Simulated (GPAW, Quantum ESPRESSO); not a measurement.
Two runs for the O K edge of atom 3 in NaHO (Cmcm). Run A: Quantum ESPRESSO XSpectra, LDA, full core hole (charged cell), 24-atom cell with 6.6 Å between holes, 4×4×4 k points, dipole transitions, Lorentzian half width 0.4 eV. Run B differs in one choice.

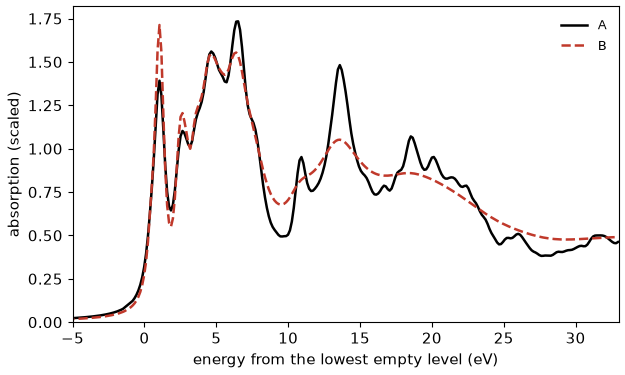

Energy from the lowest empty level; intensity scaled to a mean of 1 over the first 20 eV.

What was changed?
a) the plane-wave cutoff
b) the broadening
c) the volume of the cell
d) the k mesh of the field

(b): run B changes the broadening from Lorentzian half width 0.4 eV to Lorentzian half width 0.3 eV up to 4 eV, rising linearly to 2.5 eV at 25 eV. The scaled spectrum changes by 12 % r.m.s. Another feature, at 1.0 eV (1.71), becomes the highest below 16 eV; the one at 6.5 eV (1.73) is now at 6.4 eV (1.55). Other settings could leave a like mark; this is the one that was changed.

Measured cost of this study's runs, whether or not they are used above (LDA, NaHO, cutoff 62 Ry), on shared hosts:

| program | run | atoms | k-mesh | core hole | hardware | wall time |
| --- | --- | --- | --- | --- | --- | --- |
| Quantum ESPRESSO's pw.x | SCF | 6 | 8×8×8 | – | 4 MPI ranks of Arm Neoverse V1 | 55 s |
| Quantum ESPRESSO's pw.x | SCF | 24 | 3×3×3 | FCH | 4 MPI ranks of Arm Neoverse V1 | 2.2 min |
| Quantum ESPRESSO's xspectra.x | absorption spectrum | 24 | 4×4×4 | FCH | 4 MPI ranks of Arm Neoverse V1 | 14 min |
| Quantum ESPRESSO's xspectra.x | a stored spectrum broadened anew | 24 | 4×4×4 | FCH | 1 thread of Arm Neoverse V1 | 6.3 s |

Each time is that of one step. Some steps read the files of earlier runs, which need not all be listed here.

[Hosts, paths, dates, database ids (printed as entryN), source tags and the programs' standing remarks are cut or masked in the printed files.]

[Lists of maxima count a maximum above −3 eV only where it reaches 4 % of the highest in the window and stands out from its surroundings by 2 % of it (1.5 % where it reaches 55 %); shoulders and weaker maxima are passed over, and of the rest the first, up to two pre-edge ones and the few strongest are named.]

[This study's Quantum ESPRESSO runs used version 7.5.]
